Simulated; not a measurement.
## Sc_Mg in MgO (Fm-3m), charge −1

Wanted: the geometry of Sc_Mg at charge −1 in MgO (Fm-3m), and the states that it brings. We take a cell of 54 host atoms with 1 Mg taken out and 1 Sc put in.

Main program and level: unnamed code; plane-wave PAW DFT, r2SCAN; relaxation and single points of a defect supercell at fixed charge in a uniform background.

### Step 1. Set-up

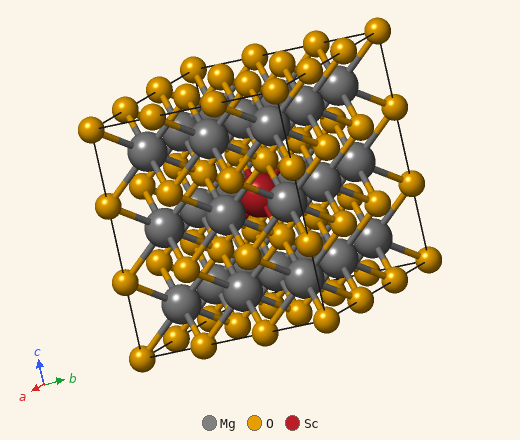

Start, viewed slightly off an axis; magnesium grey, oxygen orange, scandium red. Bonds to atoms that aren't drawn are left out. Some periodic images of atoms are drawn too.

The cell holds 54 atoms: 26 Mg, 27 O and 1 Sc. Cell: a = 8.925 Å, b = 8.925 Å, c = 8.925 Å, α = 60.0°, β = 60.0°, γ = 60.0°. It derives from MgO (space group Fm-3m). Nearest the centre at fractional (0.667, 0.667, 0.333): Sc51 at 0.00 Å, O28 at 2.10 Å, O44 at 2.10 Å, O32 at 2.10 Å, O34 at 2.10 Å, O46 at 2.10 Å, O50 at 2.10 Å, Mg9 at 2.98 Å. The cell carries charge −1.

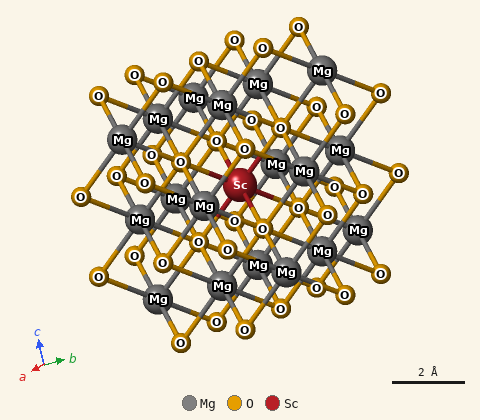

The atoms within 5 Å of the centre.

Screening for the image-charge correction: ε∞ = 3.24, ε0 = 10.37, from a response run on this crystal (DFPT, PBEsol) at that run's own cell.

The cell's shortest repeat is 8.9 Å.

Spin is on, and the cell's moment is fixed at 2 μB.

### Step 2. Geometry, r2SCAN

Random displacements of about 0.05 Å break the site symmetry at the start, so that the relaxation can reach a distorted minimum if there is one. Forces are taken at one point at (¼, ¼, ¼). The cell holds 1 electron more than the neutral one, with a uniform background that keeps it neutral on the whole. The moment is locked at 2 μB to get this spin state; other moments, where tried, are runs of their own.

Contents of qm1_M2.relax/input.yaml:

```yaml
crystal:
  lattice:
    - [0.0, 6.31124291, 6.31124291]
    - [6.31124291, 0.0, 6.31124291]
    - [6.31124291, 6.31124291, 0.0]
  atoms:
    - { symbol: Mg, position: [0.0, 0.0, 0.0] }
    - { symbol: O, position: [0.16666667, 0.16666667, 0.16666667] }
    - { symbol: Mg, position: [0.0, 0.0, 0.33333333] }
    - { symbol: O, position: [0.16666667, 0.16666667, 0.5] }
    - { symbol: Mg, position: [0.0, 0.0, 0.66666667] }
    - { symbol: O, position: [0.16666667, 0.16666667, 0.83333333] }
    - { symbol: Mg, position: [0.0, 0.33333333, 0.0] }
    - { symbol: O, position: [0.16666667, 0.5, 0.16666667] }
    - { symbol: Mg, position: [0.0, 0.33333333, 0.33333333] }
    - { symbol: O, position: [0.16666667, 0.5, 0.5] }
    - { symbol: Mg, position: [0.0, 0.33333333, 0.66666667] }
    - { symbol: O, position: [0.16666667, 0.5, 0.83333333] }
    - { symbol: Mg, position: [0.0, 0.66666667, 0.0] }
    - { symbol: O, position: [0.16666667, 0.83333333, 0.16666667] }
    - { symbol: Mg, position: [0.0, 0.66666667, 0.33333333] }
    - { symbol: O, position: [0.16666667, 0.83333333, 0.5] }
    - { symbol: Mg, position: [0.0, 0.66666667, 0.66666667] }
    - { symbol: O, position: [0.16666667, 0.83333333, 0.83333333] }
    - { symbol: Mg, position: [0.33333333, 0.0, 0.0] }
    - { symbol: O, position: [0.5, 0.16666667, 0.16666667] }
    - { symbol: Mg, position: [0.33333333, 0.0, 0.33333333] }
    - { symbol: O, position: [0.5, 0.16666667, 0.5] }
    - { symbol: Mg, position: [0.33333333, 0.0, 0.66666667] }
    - { symbol: O, position: [0.5, 0.16666667, 0.83333333] }
    - { symbol: Mg, position: [0.33333333, 0.33333333, 0.0] }
    - { symbol: O, position: [0.5, 0.5, 0.16666667] }
    - { symbol: Mg, position: [0.33333333, 0.33333333, 0.33333333] }
    - { symbol: O, position: [0.5, 0.5, 0.5] }
    - { symbol: Mg, position: [0.33333333, 0.33333333, 0.66666667] }
    - { symbol: O, position: [0.5, 0.5, 0.83333333] }
    - { symbol: Mg, position: [0.33333333, 0.66666667, 0.0] }
    - { symbol: O, position: [0.5, 0.83333333, 0.16666667] }
    - { symbol: Mg, position: [0.33333333, 0.66666667, 0.33333333] }
    - { symbol: O, position: [0.5, 0.83333333, 0.5] }
    - { symbol: Mg, position: [0.33333333, 0.66666667, 0.66666667] }
    - { symbol: O, position: [0.5, 0.83333333, 0.83333333] }
    - { symbol: Mg, position: [0.66666667, 0.0, 0.0] }
    - { symbol: O, position: [0.83333333, 0.16666667, 0.16666667] }
    - { symbol: Mg, position: [0.66666667, 0.0, 0.33333333] }
    - { symbol: O, position: [0.83333333, 0.16666667, 0.5] }
    - { symbol: Mg, position: [0.66666667, 0.0, 0.66666667] }
    - { symbol: O, position: [0.83333333, 0.16666667, 0.83333333] }
    - { symbol: Mg, position: [0.66666667, 0.33333333, 0.0] }
    - { symbol: O, position: [0.83333333, 0.5, 0.16666667] }
    - { symbol: Mg, position: [0.66666667, 0.33333333, 0.33333333] }
    - { symbol: O, position: [0.83333333, 0.5, 0.5] }
    - { symbol: Mg, position: [0.66666667, 0.33333333, 0.66666667] }
    - { symbol: O, position: [0.83333333, 0.5, 0.83333333] }
    - { symbol: Mg, position: [0.66666667, 0.66666667, 0.0] }
    - { symbol: O, position: [0.83333333, 0.83333333, 0.16666667] }
    - { symbol: Sc, position: [0.66666667, 0.66666667, 0.33333333], spin: 2.0 }
    - { symbol: O, position: [0.83333333, 0.83333333, 0.5] }
    - { symbol: Mg, position: [0.66666667, 0.66666667, 0.66666667] }
    - { symbol: O, position: [0.83333333, 0.83333333, 0.83333333] }
  host:
    repeats: [3, 3, 3]
    atoms:
      - { symbol: Mg, position: [0.0, 0.0, 0.0] }
      - { symbol: O, position: [0.5, 0.5, 0.5] }
total_charge: -1
basis:
  ecutwfc: 500
  xc_grid: 2
hamiltonian:
  xc: r2scan
  pseudopotentials: { kind: paw, paw: { folder: soft_1 } }
kpoints:
  mp_grid: { grid: [1, 1, 1], shift: [0.25, 0.25, 0.25] }
magnetization:
  spin_polarized: true
  initial_magnetization: 2
  spin_locking: { lock_magnetization: hard }
scf:
  occupations: { method: fixed }
  max_iter: 60
output:
  forces: true
  charged_corrections:
    epsilon: 3.24
    static_epsilon: 10.37
    defect_position: [0.666667, 0.666667, 0.333333]
relax:
  f_tol: 0.02
  max_steps: 80
  random_displacement: { amplitude: 0.05, seed: 3509 }
checkpoint:
  write: "../qm1_M2.relax.run"
  compress: false
  write_wavefunctions: true
  write_every: 100000
```

Run with:

```console
> dft run input.yaml --threads 4 --pin off --max-ram 7536MiB --backend cpu --events-out ev --progress --plain --runs-dir out
```

Numbers of over 12 decimals in the logs are rounded to 6 here.

The program printed:

```text
[... repeated set-up lines and file paths are left out, and long positions are rounded to six places ...]
Warning: This run holds its total moment fixed (magnetization.spin_locking.lock_magnetization: hard) and mixes its density by anderson or broyden (scf.mixing.algorithm, typed or taken by auto). [...]
Engine: dft, aarch64-unknown-linux-gnu
Pseudopotentials: kind: paw
Pseudopotential: Mg, paw, valence charge 10, recommended cutoff 500 eV (meta_gga), soft_1/Mg.paw
Pseudopotential: O, paw, valence charge 6, recommended cutoff 500 eV (meta_gga), soft_1/O.paw
Pseudopotential: Sc, paw, valence charge 11, recommended cutoff 500 eV (meta_gga), soft_1/Sc.paw
Functional definition: r2SCAN
  parameter k0 = 0.174
  parameter k1 = 0.065
  parameter a1 = 4.9479
  exchange = r2scan_x(k0 = k0, k1 = k1, a1 = a1)
  correlation = r2scan_c
Crystal: 54 atoms, lattice volume = 502.776 Å³
Basis set: ecut = 500 eV, 12675 PW (Γ), exchange–correlation on 144×144×144 points (8 copies of the dense FFT grid, shifted against one another)
Bands: 272, of which v1, the nominal top of the filled ones, is band 217 counted from 1 (216 counted from 0)
Symmetry: 1 space group operations
k-points: 1
Non-local potential: Mg, projectors of the file, l = 0: 3, l = 1: 2, l = 2: 1
Non-local potential: O, projectors of the file, l = 0: 2, l = 1: 2, l = 2: 1
Non-local potential: Sc, projectors of the file, l = 0: 3, l = 1: 2, l = 2: 3, l = 3: 1
PAW form: soft (Blöchl's): semilocal exchange-correlation on the pseudo side does not see the compensation charge
PAW frozen core: Mg, regenerated for the run's functional (the file was generated under x = pbe(κ = 0.804, μ = 0.219515), c = pbe(β = 0.066725))
PAW frozen core: O, regenerated for the run's functional (the file was generated under x = pbe(κ = 0.804, μ = 0.219515), c = pbe(β = 0.066725))
PAW frozen core: Sc, regenerated for the run's functional (the file was generated under x = pbe(κ = 0.804, μ = 0.219515), c = pbe(β = 0.066725))
PAW one-centre angular grid: Mg, 302 points (default); XC on 224 Gauss nodes
PAW one-centre angular grid: O, 302 points (default); XC on 160 Gauss nodes
PAW one-centre angular grid: Sc, 590 points (default); XC on 224 Gauss nodes
Initial density: superposition of atomic densities (chi_scale 0.1, normalization cell, long waves kept (reshape's long-wave potential 0.05 eV rms))
Starting moments: Σ|m| = 2 μB on 1 of 54 sites
Initial wavefunctions: pseudopotential atomic-orbital guess
Functional: x = r2scan, c = r2scan; τ floored in thin density (d = 2e-4 eV/Å³)
SCF iter   1: F=—  HF=-67641.987116 eV  |F-HF|=—  |Δ(HF+E_count)|=         —  Δρ=4.36e-2 (↑4.21e-2 ↓4.36e-2)  dr2=3.35e1  dr2_τ=5.77e-1  dr2_m=3.78e-1  M=2.000 μB ∫|m|=2.153 μB  β_m=1.20  ethr=3.10e-3  ⟨swp⟩=5.0  Hψ=1544  notcnv=0  defer=104
preconditioner: auto → Resta (q_TF=auto, 2.662 Å⁻¹)  ε∞=3.2  [insulator: Δε(μ)=0.034 eV  Ē_g=16.578 eV  n_scr=168 (ndim 8)  ℏωp=24.5 eV  f_vac=0.000  ε∞_Penn≈3.2]
spin=Collinear: Resta preconditioning applied to the charge; magnetization (m = ρ↑ − ρ↓) channel mixes plain (no charge-response kernel on spin).
SCF iter   2: F=—  HF=-67645.280883 eV  |F-HF|=—  |Δ(HF+E_count)|=    3.29e0  Δρ=2.88e-2 (↑2.88e-2 ↓2.86e-2)  dr2=7.85e0  dr2_τ=1.50e-1  dr2_m=7.05e-1  M=2.000 μB ∫|m|=2.095 μB  β_m=1.20  ethr=3.10e-3  ⟨swp⟩=4.0  Hψ=986  notcnv=0  defer=102  κ⁻¹=1.0e0(r=1)
SCF iter   3: F=—  HF=-67648.034776 eV  |F-HF|=—  |Δ(HF+E_count)|=    2.75e0  Δρ=1.82e-2 (↑1.79e-2 ↓1.82e-2)  dr2=3.80e0  dr2_τ=4.82e-2  dr2_m=5.52e-2  M=2.000 μB ∫|m|=2.088 μB  β_m=1.20  ethr=1.81e-3  ⟨swp⟩=4.5  Hψ=1203  notcnv=0  defer=106  κ⁻¹=1.0e-1(r=2)
SCF iter   4: F=—  HF=-67650.354138 eV  |F-HF|=—  |Δ(HF+E_count)|=    2.32e0  Δρ=9.06e-3 (↑9.06e-3 ↓8.84e-3)  dr2=9.79e-1  dr2_τ=1.75e-2  dr2_m=7.96e-3  M=2.000 μB ∫|m|=2.080 μB  β_m=1.20  ethr=8.75e-4  ⟨swp⟩=2.5  Hψ=844  notcnv=0  defer=104  κ⁻¹=3.8e-2(r=3)
SCF iter   5: F=—  HF=-67651.211988 eV  |F-HF|=—  |Δ(HF+E_count)|=   8.58e-1  Δρ=3.23e-3 (↑3.23e-3 ↓3.12e-3)  dr2=7.98e-2  dr2_τ=1.94e-3  dr2_m=3.58e-4  M=2.000 μB ∫|m|=2.062 μB  β_m=1.20  ethr=2.26e-4  ⟨swp⟩=3.0  Hψ=834  notcnv=0  defer=105  κ⁻¹=1.9e-3(r=4)
SCF iter   6: F=—  HF=-67651.239448 eV  |F-HF|=—  |Δ(HF+E_count)|=   2.75e-2  Δρ=1.65e-3 (↑1.59e-3 ↓1.65e-3)  dr2=2.22e-2  dr2_τ=4.47e-4  dr2_m=2.69e-4  M=2.000 μB ∫|m|=2.058 μB  β_m=1.20  ethr=1.84e-5  ⟨swp⟩=3.0  Hψ=925  notcnv=0  defer=106  κ⁻¹=5.9e-4(r=5)
SCF iter   7: F=—  HF=-67651.253764 eV  |F-HF|=—  |Δ(HF+E_count)|=   1.43e-2  Δρ=6.31e-4 (↑6.31e-4 ↓4.99e-4)  dr2=2.76e-3  dr2_τ=4.55e-5  dr2_m=4.12e-5  M=2.000 μB ∫|m|=2.057 μB  β_m=1.20  ethr=5.11e-6  ⟨swp⟩=3.5  Hψ=887  notcnv=0  defer=106  κ⁻¹=3.7e-5(r=6)
SCF iter   8: F=—  HF=-67651.257853 eV  |F-HF|=—  |Δ(HF+E_count)|=   4.09e-3  Δρ=4.67e-4 (↑4.67e-4 ↓3.56e-4)  dr2=1.54e-3  dr2_τ=1.66e-5  dr2_m=2.87e-5  M=2.000 μB ∫|m|=2.058 μB  β_m=1.20  ethr=6.35e-7  ⟨swp⟩=2.5  Hψ=884  notcnv=0  defer=106  κ⁻¹=1.2e-5(r=7)
SCF iter   9: F=—  HF=-67651.259450 eV  |F-HF|=—  |Δ(HF+E_count)|=   1.60e-3  Δρ=3.02e-4 (↑3.02e-4 ↓2.16e-4)  dr2=7.30e-4  dr2_τ=2.65e-6  dr2_m=1.26e-5  M=2.000 μB ∫|m|=2.058 μB  β_m=1.20  ethr=3.55e-7  ⟨swp⟩=3.0  Hψ=835  notcnv=0  defer=106  κ⁻¹=2.0e-6(r=8)
SCF iter  10: F=—  HF=-67651.259596 eV  |F-HF|=—  |Δ(HF+E_count)|=   1.46e-4  Δρ=2.12e-4 (↑2.12e-4 ↓1.53e-4)  dr2=3.44e-4  dr2_τ=2.76e-6  dr2_m=7.08e-6  M=2.000 μB ∫|m|=2.057 μB  β_m=1.20  ethr=1.68e-7  ⟨swp⟩=3.0  Hψ=835  notcnv=0  defer=106  κ⁻¹=6.4e-6(r=8)
SCF iter  11: F=—  HF=-67651.259810 eV  |F-HF|=—  |Δ(HF+E_count)|=   2.14e-4  Δρ=1.47e-4 (↑1.47e-4 ↓1.13e-4)  dr2=1.76e-4  dr2_τ=1.73e-6  dr2_m=2.51e-6  M=2.000 μB ∫|m|=2.057 μB  β_m=1.20  ethr=7.92e-8  ⟨swp⟩=2.5  Hψ=931  notcnv=0  defer=106  κ⁻¹=7.9e-6(r=8)
SCF iter  12: F=—  HF=-67651.259973 eV  |F-HF|=—  |Δ(HF+E_count)|=   1.62e-4  Δρ=7.69e-5 (↑7.69e-5 ↓6.16e-5)  dr2=4.83e-5  dr2_τ=4.26e-7  dr2_m=7.34e-7  M=2.000 μB ∫|m|=2.057 μB  β_m=1.20  ethr=4.04e-8  ⟨swp⟩=3.5  Hψ=930  notcnv=0  defer=106  κ⁻¹=4.6e-6(r=8)
SCF iter  13: F=—  HF=-67651.259991 eV  |F-HF|=—  |Δ(HF+E_count)|=   1.83e-5  Δρ=4.97e-5 (↑4.97e-5 ↓4.40e-5)  dr2=2.14e-5  dr2_τ=1.94e-7  dr2_m=1.48e-7  M=2.000 μB ∫|m|=2.057 μB  β_m=1.20  ethr=1.11e-8  ⟨swp⟩=2.5  Hψ=865  notcnv=0  defer=106  κ⁻¹=1.1e-4(r=8)
SCF iter  14: F=-67651.260014 eV  HF=-67651.260013 eV  |F-HF|=1.11e-6  |Δ(HF+E_count)|=   2.20e-5  Δρ=1.45e-5 (↑1.43e-5 ↓1.45e-5)  dr2=1.99e-6  dr2_τ=3.86e-8  dr2_m=4.90e-8  M=2.000 μB ∫|m|=2.057 μB  ethr=2.30e-9  ⟨swp⟩=4.5  Hψ=1485  notcnv=0
SCF 1 converged in 14 iterations: F = -67651.260014 eV  dr2 = 1.99e-6
[...]
SCF iter   1: F=—  HF=-67652.430133 eV  |F-HF|=—  |Δ(HF+E_count)|=         —  Δρ=6.28e-5 (↑6.28e-5 ↓5.72e-5)  dr2=3.90e-5  dr2_τ=1.75e-4  dr2_m=1.28e-6  M=2.000 μB ∫|m|=2.056 μB  β_m=1.20  ethr=9.97e-8  ⟨swp⟩=4.0  Hψ=970  notcnv=0  defer=106
SCF iter   2: F=—  HF=-67652.430702 eV  |F-HF|=—  |Δ(HF+E_count)|=   5.69e-4  Δρ=5.34e-5 (↑5.34e-5 ↓4.19e-5)  dr2=2.51e-5  dr2_τ=5.43e-7  dr2_m=7.56e-7  M=2.000 μB ∫|m|=2.056 μB  β_m=1.20  ethr=8.98e-9  ⟨swp⟩=2.0  Hψ=964  notcnv=0  defer=98  κ⁻¹=1.0e0(r=1)
SCF iter   3: F=—  HF=-67652.430707 eV  |F-HF|=—  |Δ(HF+E_count)|=   4.80e-6  Δρ=4.78e-5 (↑4.78e-5 ↓3.20e-5)  dr2=1.67e-5  dr2_τ=2.35e-7  dr2_m=4.93e-7  M=2.000 μB ∫|m|=2.056 μB  β_m=1.20  ethr=5.79e-9  ⟨swp⟩=2.0  Hψ=720  notcnv=0  defer=98  κ⁻¹=2.1e-2(r=2)
SCF iter   4: F=—  HF=-67652.430711 eV  |F-HF|=—  |Δ(HF+E_count)|=   4.56e-6  Δρ=4.25e-5 (↑4.25e-5 ↓2.88e-5)  dr2=1.30e-5  dr2_τ=7.63e-8  dr2_m=2.49e-7  M=2.000 μB ∫|m|=2.056 μB  β_m=1.20  ethr=3.84e-9  ⟨swp⟩=2.0  Hψ=785  notcnv=0  defer=98  κ⁻¹=6.3e-4(r=3)
SCF iter   5: F=—  HF=-67652.430718 eV  |F-HF|=—  |Δ(HF+E_count)|=   6.71e-6  Δρ=1.41e-5 (↑1.41e-5 ↓1.38e-5)  dr2=2.37e-6  dr2_τ=1.24e-8  dr2_m=1.56e-8  M=2.000 μB ∫|m|=2.056 μB  β_m=1.20  ethr=2.99e-9  ⟨swp⟩=2.0  Hψ=828  notcnv=0  defer=100  κ⁻¹=1.8e-4(r=4)
SCF iter   6: F=—  HF=-67652.430719 eV  |F-HF|=—  |Δ(HF+E_count)|=   9.80e-7  Δρ=5.34e-6 (↑5.27e-6 ↓5.34e-6)  dr2=2.90e-7  dr2_τ=7.89e-9  dr2_m=6.06e-9  M=2.000 μB ∫|m|=2.056 μB  β_m=1.20  ethr=5.46e-10  ⟨swp⟩=2.0  Hψ=824  notcnv=0  defer=100  κ⁻¹=1.5e-4(r=5)
SCF iter   7: F=-67652.430719 eV  HF=-67652.430719 eV  |F-HF|=4.42e-8  |Δ(HF+E_count)|=   9.27e-8  Δρ=3.21e-6 (↑3.21e-6 ↓3.08e-6)  dr2=7.96e-8  dr2_τ=2.67e-9  dr2_m=5.78e-10  M=2.000 μB ∫|m|=2.056 μB  ethr=2.30e-11  ⟨swp⟩=2.0  Hψ=1413  notcnv=0
SCF 8 converged in 7 iterations: F = -67652.430719 eV  dr2 = 7.96e-8
relax step   8: F+E_penalty+E_count = -67652.43071909 eV  Δ(F+E_penalty+E_count) = -9.078e-5 eV  max|allowed force component| = 3.374e-3 eV/Å  Δτ_max = 0.0017 Å  (7 SCF iters, accepted)
NSCF: frozen V_eff on 1 k-points
the band table was solved once a step of the walk had ended and its energy, with any forces and stress, was formed, with the checks that follow a solve (2249 applications of the Hamiltonian). They found nothing against the state; [...]
iter 1 solved again at ethr=1.83e-11 eV; its pass at ethr=3.10e-3 eV (dr2=7.96e-8 eV) is discarded
SCF iter   1: F=—  HF=-67652.430719 eV  |F-HF|=—  |Δ(HF+E_count)|=         —  Δρ=3.21e-6 (↑3.21e-6 ↓3.07e-6)  dr2=7.96e-8  dr2_τ=2.67e-9  dr2_m=5.76e-10  M=2.000 μB ∫|m|=2.056 μB  β_m=1.20  ethr=1.83e-11  ⟨swp⟩=1.0  Hψ=1510  notcnv=0
SCF iter   2: F=-67652.430719 eV  HF=-67652.430719 eV  |F-HF|=2.71e-8  |Δ(HF+E_count)|=   2.22e-8  Δρ=2.32e-6 (↑2.32e-6 ↓2.27e-6)  dr2=4.42e-8  dr2_τ=1.40e-9  dr2_m=3.11e-11  M=2.000 μB ∫|m|=2.056 μB  ethr=1.83e-11  ⟨swp⟩=3.0  Hψ=1101  notcnv=0
SCF 9 converged in 2 iterations: F = -67652.430719 eV  dr2 = 4.42e-8
NSCF: frozen V_eff on 1 k-points
the band table was solved once a step of the walk had ended and its energy, with any forces and stress, was formed, with the checks that follow a solve (1589 applications of the Hamiltonian). They found nothing against the state; [...]
SCF converged after 2 iterations
Stability not checked: this state was not tested for a lower state beside it, because the mixer in use, unlike msr1, does not test its closes by its own steps (another_mixer; see scf.mixing.algorithm and scf.lower_state_search)
Magnetization: 2.0000 μB (218.0000 up, 216.0000 down)
Absolute magnetization: 2.0479 μB (∫|ρ↑−ρ↓|, with the PAW one-centre terms)
Spin contamination: 0.0022 ħ² per cell (⟨S²⟩ above its minimum at these occupations)
Per-site moments (μB) at R_I (Å): [(0.00455831, 0.832925), (0.00985925, 0.860304), (0.00598119, 0.866251), [... 51 left out ...]
Free energy (F): -67652.430719 eV
Harris-Foulkes:  -67652.430719 eV  (|F-HF|=2.71e-8)
Internal energy: -67652.430719 eV  (E = F + TS)
E sigma→0 (E₀):  -67652.430719 eV
Fermi energy:    13.965114 (↑ 13.965114, ↓ 7.864249) eV
--- Per-component energies (eV) ---
  E_band       = -8178.327771
  E_kinetic    = 6773.199779
  E_local      = -44841.703027  (includes V_loc(G=0)·N_el)
  E_nonlocal   = 6614.088532
  E_hartree    = 14934.937678
  E_xc         = -2736.011941
  E_vxc        = -3937.948924  (∫ρ·V_xc dr)
  E_paw        = -13365.463524  (= ΣΔE_a)
  E_vpaw       = -2907.034639  (= ΣTr[D̂ρ^β])
  E_aug_tail   = 0.007630  (compensation charges beyond the density's cutoff)
  E_vtau       = 251.187750  (kinetic-family band-sum trace: ∫τ·v_τ [+ j·A + Jᵃ·Aᵃ] dr)
  E_ewald      = -35029.703535
  E_core_change = -1.782311  (= ΣΔE_core)
  E_smearing   = -0.000000  (= −TS)
  E_closure    = 0.000000  (closes the sum)
  E_deformation_potential = -18.673263  (in the stress; not in F)
  Σ components = -67652.430719   (vs F -67652.430719, Δ=0.00e0)
--- Forces (eV/Å), atoms counted from 1 ---
  atom   1  Mg    -0.00110122     0.00054173    -0.00233631
  atom   2  O      0.00117253    -0.00053998    -0.00059615
  [... 25 atoms left out ...]
  atom  28  O      0.00227509    -0.00023212    -0.00126302
  [... 3 atoms left out ...]
  atom  32  O     -0.00110594     0.00047956     0.00033097
  [... 1 atom left out ...]
  atom  34  O     -0.00055342     0.00127111    -0.00153424
  atom  35  Mg    -0.00128296     0.00114959     0.00116711
  [... 8 atoms left out ...]
  atom  44  O     -0.00185076    -0.00064355     0.00076000
  [... 1 atom left out ...]
  atom  46  O      0.00039368     0.00050868     0.00032987
  atom  47  Mg    -0.00155186    -0.00015058     0.00293683
  [... 2 atoms left out ...]
  atom  50  O     -0.00275167    -0.00087469    -0.00140547
  atom  51  Sc     0.00112185     0.00231775     0.00272182
  [... 1 atom left out ...]
  atom  53  Mg    -0.00252135    -0.00251615     0.00016240
  [... 1 atom left out ...]
  max |Σ_I F_I| component: 3.19e-2 eV/Å
--- Charged-cell corrections in eV (Makov–Payne, q = -1.000 e, ε = 10.370) ---
  F (periodic)     = -67652.430719  (uncorrected; the corrections below are reported, never added to it)
  E_corr1          = +0.252188  (monopole, q²α_M/2εL)
  F Makov-Payne    = -67652.178531  (F + E_corr1; no measured alignment; for a localised charge, not one spread in a band: unchecked)
  no potential alignment in this run, which stands beside a crystal: run the host's input off dft write-host-input, and read the two finished runs by dft place-levels (neither reads a slab, a wire or a sheet, whose cell leaves a vacuum)
--- Band table (eV) ---
  k-point 0 ↑: bands = ["-67.1061", "-67.1045", "-67.1041", "-67.1027", [... 264 left out ...] "21.3305", "21.3592", "21.5743", "21.5898"]
  k-point 0 ↓: bands = ["-67.1012", "-67.0996", "-67.0992", "-67.0978", [... 264 left out ...] "21.4404", "21.4848", "21.6657", "21.6670"]
--- Relaxed structure (8 steps of the walk, 6 accepted, 0 SCFs on fresh bases) ---
  F+E_penalty+E_count = -67652.43071909 eV   max|allowed force component| = 3.374e-3 eV/Å
  atoms:
    - { symbol: Mg, position: [0.001476, 0.001248, -0.001885] }
    - { symbol: O, position: [0.165330, 0.168011, 0.166206] }
    [... 25 atoms left out ...]
    - { symbol: O, position: [0.491907, 0.492019, 0.508197] }
    [... 3 atoms left out ...]
    - { symbol: O, position: [0.491849, 0.841932, 0.158397] }
    [... 1 atom left out ...]
    - { symbol: O, position: [0.497237, 0.835165, 0.501385] }
    - { symbol: Mg, position: [0.330734, 0.664978, 0.668998] }
    [... 8 atoms left out ...]
    - { symbol: O, position: [0.836340, 0.497969, 0.164357] }
    [... 1 atom left out ...]
    - { symbol: O, position: [0.841706, 0.491187, 0.507347] }
    - { symbol: Mg, position: [0.666768, 0.332569, 0.666872] }
    [... 2 atoms left out ...]
    - { symbol: O, position: [0.841683, 0.841103, 0.157539] }
    - { symbol: Sc, position: [0.666770, 0.666551, 0.332867] }
    [... 1 atom left out ...]
    - { symbol: Mg, position: [0.668372, 0.664966, 0.668497] }
    [... 1 atom left out ...]
```

The job ended after 4.6 min (4 threads of Arm Neoverse V1, shared host; peak memory 2.5 GiB; 18 min of CPU time).

(Part 1 of 2 ends here.)

[Logs are printed without paths, hosts, clocks, repeated set-up lines and the standing remarks that a program may print on its own settings, such as how far it seeks lower states.]

[Hosts, paths, dates, database ids (printed as entryN), source tags and the programs' standing remarks are cut or masked in the printed files.]

[A defect's name tells the site on which it was built; relaxed atoms can leave that site.]

[For some hosts the program warned that the k-mesh of the response run may be too coarse for force constants and the static dielectric constant; such warnings are not shown here.]
